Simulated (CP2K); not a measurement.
# CH6Ge (methyl germane): AM1

Aim: the energy change on altering one bond length of CH6Ge (methyl germane) at AM1, from 2 runs. 

The calculation is run with CP2K 2026.2.

2 further runs of the same task are left out: 1 that didn't finish, 1 set aside as unsound or not needed.

**Experimental background.**

NIST CCCBDB quotes, for the gas: dipole moment 0.64 D.

The results are compared with them further down.

**1. The structure to begin with**

CH6Ge has 8 atoms, charge 0, and is taken as a singlet. SMILES: `[CH3][GeH3]`. The shape is that of a PBE0-D4/def2-TZVP optimisation.

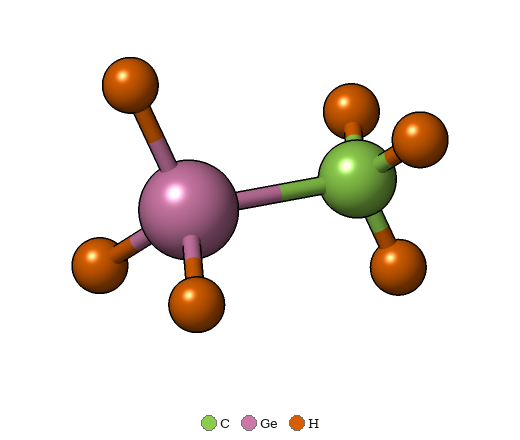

Viewed from a chosen angle; carbon green, germanium pink, hydrogen orange.

**2. Energy and gradient at AM1**

molecule.inp

```
&FORCE_EVAL
   METHOD Quickstep
   &DFT
      &QS
         METHOD AM1
         EPS_DEFAULT 1.0E-10
         &SE
            &COULOMB
               CUTOFF [angstrom] 50
               RC_RANGE [angstrom] 0
            &END COULOMB
            &EXCHANGE
               CUTOFF [angstrom] 50
               RC_RANGE [angstrom] 0
            &END EXCHANGE
         &END SE
      &END QS
      &POISSON
         PERIODIC NONE
         POISSON_SOLVER ANALYTIC
      &END POISSON
      ! SCF settings
      &SCF
         SCF_GUESS ATOMIC
         EPS_SCF 1.0E-07
         MAX_SCF 30
         &OT
            MINIMIZER DIIS
            PRECONDITIONER FULL_ALL
         &END OT
         &OUTER_SCF
            EPS_SCF 1.0E-07
            MAX_SCF 10
         &END OUTER_SCF
      &END SCF
      ! extra output
      &PRINT
         &MOMENTS
            PERIODIC F
            REFERENCE COM
            MAX_MOMENT 1
         &END MOMENTS
         &MO_CUBES
            NLUMO 1
            NHOMO -1
            WRITE_CUBE F
         &END MO_CUBES
         &HIRSHFELD OFF
         &END HIRSHFELD
      &END PRINT
   &END DFT
   &SUBSYS
      &CELL
         ABC 11.2 10.5 11.4
         PERIODIC NONE
      &END CELL
      &COORD
         UNIT bohr
         C     -0.5875159     0.3596149    -1.8356800
         Ge     0.5610597    -0.3437412     1.6000311
         H     -2.6080110     0.7638273    -1.8453176
         H      0.4134721     1.9883698    -2.6047985
         H     -0.2354599    -1.2649827    -3.0537974
         H      0.0580146     1.9430164     3.3261070
         H      3.4149241    -0.9063126     1.6208181
         H     -0.8422509    -2.6478842     2.6873795
      &END COORD
      &TOPOLOGY
         &CENTER_COORDINATES
         &END CENTER_COORDINATES
      &END TOPOLOGY
   &END SUBSYS
   ! extra output
   &PRINT
      &FORCES ON
      &END FORCES
   &END PRINT
&END FORCE_EVAL
&GLOBAL
   PROJECT_NAME molecule
   RUN_TYPE ENERGY_FORCE
   PRINT_LEVEL MEDIUM
&END GLOBAL
```

The run is started by

```sh
$ OMP_NUM_THREADS=1 cp2k.psmp molecule.inp > molecule.out
```

What it wrote:

```text
CP2K| version string:                                       CP2K version 2026.2
[...]
 GLOBAL| Method name                                                        CP2K
[...]
 GLOBAL| Run type                                                   ENERGY_FORCE
[...]
                             - Atoms:                                          8
[...]
                             - Spherical basis functions:                     14
[...]
 Number of electrons:                                                         14
[...]
     1 OT DIIS     0.15E+00    0.0     0.37016883        -8.2928545883 -8.29E+00
[...]
     7 OT DIIS     0.15E+00    0.0     0.00000010       -10.7324298091 -3.67E-12
  *** SCF run converged in     7 steps ***
  Core-core repulsion energy [eV]:                            503.45977346400252
  Core Hamiltonian energy [eV]:                              -421.86052577281487
  Two-electron integral energy [eV]:                         -747.28702987944018
  Electronic energy [eV]:                                    -795.50404071253502
  Total energy [eV]:                                         -292.04426724853244
  Atomic reference energy [eV]:                               292.75055348870114
  Heat of formation [kcal/mol]:                                16.28734891486575
[...]
 SE_DIPOLE| Moment [Debye]          0.03025516      -0.01849502       0.09057065
 SE_DIPOLE| Derivative [a.u.]       0.00000000       0.00000000       0.00000000
 *** WARNING in qs_scf_post_se.F:140 :: Printing of MO cube files not ***
 *** implemented for Semi-Empirical method.                           ***
 ENERGY| Total FORCE_EVAL ( QS ) energy [hartree]            -10.732429809084177
 FORCES| Atomic forces [hartree/bohr]
 FORCES|   Atom     x               y               z               |f|
 FORCES|      1 -1.71367799E-03  1.01618199E-03 -5.29775146E-03   5.65999016E-03
 FORCES|      2  3.73358362E-03 -2.25889299E-03  1.11391756E-02   1.19634225E-02
 FORCES|      3 -1.28422041E-02  2.00535136E-03  4.05908712E-03   1.36168949E-02
 FORCES|      4  8.40234532E-03  1.05827576E-02 -1.27269071E-03   1.35725424E-02
 FORCES|      5  3.84639037E-03 -1.21939938E-02 -4.39038470E-03   1.35190118E-02
 FORCES|      6 -1.11822520E-03  2.24542839E-03 -7.98099502E-04   2.63236378E-03
 FORCES|      7  1.53356560E-03 -2.93855775E-06 -2.14516068E-03   2.63695780E-03
 FORCES|      8 -1.84177765E-03 -1.39389407E-03 -1.29417567E-03   2.64763598E-03
 FORCES| Sum    -4.16333634E-17  8.32667268E-17  2.22044605E-16
 FORCES| Total atomic force                                       2.40770620E-16
[...]
```

Wall time 1.2 s (1 thread of Intel Xeon 6975P-C (Granite Rapids), shared host); peak memory 0.18 GiB.

**3. The distorted shape at the same level**

molecule.inp

```
&global
  project molecule
  run_type ENERGY_FORCE
  print_level MEDIUM
&end global
&force_eval
  method Quickstep
  &dft
    &qs
      method AM1
      eps_default 1.0E-10
      &se
        &coulomb
          cutoff [angstrom] 50
          rc_range [angstrom] 0
        &end coulomb
        &exchange
          cutoff [angstrom] 50
          rc_range [angstrom] 0
        &end exchange
      &end se
    &end qs
    &poisson
      periodic NONE
      poisson_solver ANALYTIC
    &end poisson
    &scf
      scf_guess ATOMIC
      eps_scf 1.0E-07
      max_scf 30
      &ot
        minimizer DIIS
        preconditioner FULL_ALL
      &end ot
      &outer_scf
        eps_scf 1.0E-07
        max_scf 10
      &end outer_scf
    &end scf
    &print
      &moments
        periodic F
        reference COM
        max_moment 1
      &end moments
      &mo_cubes
        nlumo 1
        nhomo -1
        write_cube F
      &end mo_cubes
      &hirshfeld OFF
      &end hirshfeld
    &end print
  &end dft
  &subsys
    &cell
      abc 11.7 10.5 11.4
      periodic NONE
    &end cell
    &coord
      UNIT bohr
      C     -1.5864478     0.5565300    -1.8429554
      Ge    -0.4378722    -0.1468261     1.5927557
      H     -3.6069429     0.9607424    -1.8525930
      H     -0.5854598     2.1852850    -2.6120739
      H     -1.2343918    -1.0680675    -3.0610729
      H     -0.9409173     2.1399315     3.3188315
      H      3.4149241    -0.9063126     1.6208181
      H     -1.8411828    -2.4509691     2.6801041
    &end coord
    &topology
      &center_coordinates
      &end center_coordinates
    &end topology
  &end subsys
  &print
    &forces ON
    &end forces
  &end print
&end force_eval
```

The run is started by

```sh
$ OMP_NUM_THREADS=1 cp2k.psmp molecule.inp > molecule.out
```

What it wrote:

```text
CP2K| version string:                                       CP2K version 2026.2
[...]
 GLOBAL| Method name                                                        CP2K
[...]
 GLOBAL| Run type                                                   ENERGY_FORCE
[...]
                             - Atoms:                                          8
[...]
                             - Spherical basis functions:                     14
[...]
 Number of electrons:                                                         14
[...]
     1 OT DIIS     0.15E+00    0.0     0.36741422        -8.3407846936 -8.34E+00
[...]
     7 OT DIIS     0.15E+00    0.0     0.00000006       -10.6869877842 -2.34E-12
  *** SCF run converged in     7 steps ***
  Core-core repulsion energy [eV]:                            492.26242552856735
  Core Hamiltonian energy [eV]:                              -421.39906117667385
  Two-electron integral energy [eV]:                         -723.34218243676264
  Electronic energy [eV]:                                    -783.07015239505529
  Total energy [eV]:                                         -290.80772686648783
  Atomic reference energy [eV]:                               292.75055348870114
  Heat of formation [kcal/mol]:                                44.80264980034178
[...]
 SE_DIPOLE| Moment [Debye]         -0.15177452       0.01616695       0.09779555
 SE_DIPOLE| Derivative [a.u.]       0.00000000       0.00000000       0.00000000
 *** WARNING in qs_scf_post_se.F:140 :: Printing of MO cube files not ***
 *** implemented for Semi-Empirical method.                           ***
 ENERGY| Total FORCE_EVAL ( QS ) energy [hartree]            -10.686987784210839
 FORCES| Atomic forces [hartree/bohr]
 FORCES|   Atom     x               y               z               |f|
 FORCES|      1 -1.81949802E-03  1.03453489E-03 -5.29197933E-03   5.69085940E-03
 FORCES|      2  7.09654220E-02 -1.52914358E-02  1.00449110E-02   7.32858742E-02
 FORCES|      3 -1.28505978E-02  2.00946041E-03  4.04399384E-03   1.36209281E-02
 FORCES|      4  8.49014750E-03  1.06542832E-02 -1.05989814E-03   1.36645431E-02
 FORCES|      5  3.88928670E-03 -1.23450702E-02 -4.20941172E-03   1.36105274E-02
 FORCES|      6 -6.57980240E-04  2.21024429E-03 -6.55186162E-04   2.39737080E-03
 FORCES|      7 -6.66075188E-02  1.32988020E-02 -1.70149459E-03   6.79434675E-02
 FORCES|      8 -1.40926132E-03 -1.57081877E-03 -1.17093490E-03   2.41341617E-03
 FORCES| Sum     1.66533454E-16 -1.66533454E-16 -2.77555756E-16
 FORCES| Total atomic force                                       3.64010962E-16
[...]
```

Wall time 1.2 s (1 thread of Intel Xeon 6975P-C (Granite Rapids), shared host); peak memory 0.19 GiB.

**4. Summary of results**

At AM1:

| quantity | value |
| --- | --- |
| first shape: total energy | -10.73243 Eh |
| first shape: dipole moment | 0.10 D |
| first shape: heat of formation at this unrelaxed shape | 16.3 kcal/mol |
| first shape: largest force on an atom | 0.700 eV/Å |
| distorted shape: total energy | -10.68699 Eh |
| distorted shape: dipole moment | 0.18 D |
| distorted shape: heat of formation at this unrelaxed shape | 44.8 kcal/mol |
| distorted shape: largest force on an atom | 3.769 eV/Å |
| energy change with the Ge2–H7 bond stretched from 1.539 to 2.078 Å | 1.237 eV |

**Reading.** With the Ge2–H7 bond stretched from 1.539 to 2.078 Å the energy rises by 1.24 eV (29 kcal/mol). The first shape isn't relaxed at this level, so the change isn't measured from a minimum. The largest force (first shape) is 0.70 eV/Å: the shape isn't a stationary point for this species at this level. Experiment gives 0.64 D for the dipole moment (NIST CCCBDB), so the computed value is 0.54 D (85 %) too low.
